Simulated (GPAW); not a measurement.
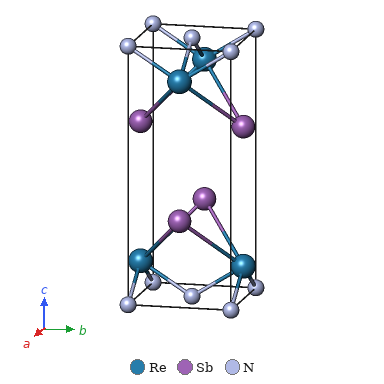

System: ReSbN, space group P4/nmm (No. 129). The picture shows the conventional cell.

Starting cell:
```yaml
crystal:
  lattice:
    - [3.43212, 0.00000, 0.00000]
    - [0.00000, 3.43212, 0.00000]
    - [0.00000, 0.00000, 8.59263]
  atoms:
    - { symbol: Re, position: [0.00000, 0.50000, 0.87324] }
    - { symbol: Re, position: [0.50000, 0.00000, 0.12676] }
    - { symbol: Sb, position: [0.00000, 0.50000, 0.33346] }
    - { symbol: Sb, position: [0.50000, 0.00000, 0.66654] }
    - { symbol: N, position: [0.00000, 0.00000, 0.00000] }
    - { symbol: N, position: [0.50000, 0.50000, 0.00000] }
```

How it was computed, with GPAW 26.7.0: PAW DFT in plane waves, on a grid or in atomic orbitals, no spin polarisation; energies at scaled volumes of the given cell, shape and fractions fixed, counted from the fit's minimum, third-order Birch-Murnaghan fit. Level: PBE.

```json
{"setting": "k mesh", "value": "8×8×3"}
{"setting": "occupations", "value": "Fermi–Dirac"}
{"setting": "smearing width", "value": "0.05 eV"}
{"setting": "potentials", "value": "GPAW PAW data sets (gpaw data 1.2.1)"}
{"setting": "wave cutoff", "value": "800 eV"}
{"setting": "program settings", "value": "basis pw"}
```

Predict the energy against volume. The volume takes the values 15.86, 16.19, 16.53, 16.87, 17.21, 17.54, 17.88 Å³/atom.

A third-order Birch–Murnaghan fit gives V0 = 16.72 Å³/atom, B0 = 178 GPa and B′ = 4.5. The energy is 27.18 meV/atom at volume 15.86 Å³/atom and 39.88 meV/atom at 17.88 Å³/atom; the lowest computed point is at volume 16.87 Å³/atom (0.75 meV/atom), and no other minimum shows.

```
volume (Å³/atom)  energy (meV/atom)
           15.86              27.18
           16.19               9.66
           16.53               1.18
           16.87               0.75
           17.21               7.55
           17.54              20.83
           17.88              39.88
```

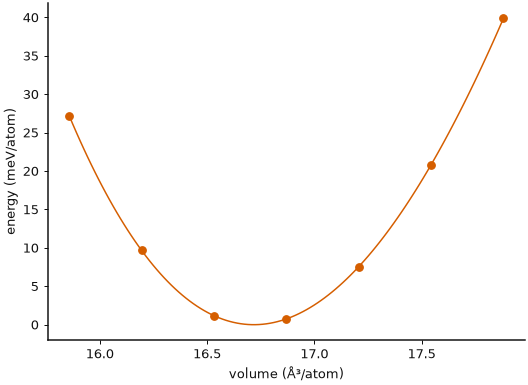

Limits of the calculation: shape and atomic fractions are frozen while scaling, which makes layered, chain and framework solids too stiff.

Timing: the PBE equation of state behind this (6 atoms in its input) took 17 min (wall time) on one thread of Intel Xeon at 2.6 GHz (Ice Lake). The host was shared with other jobs.
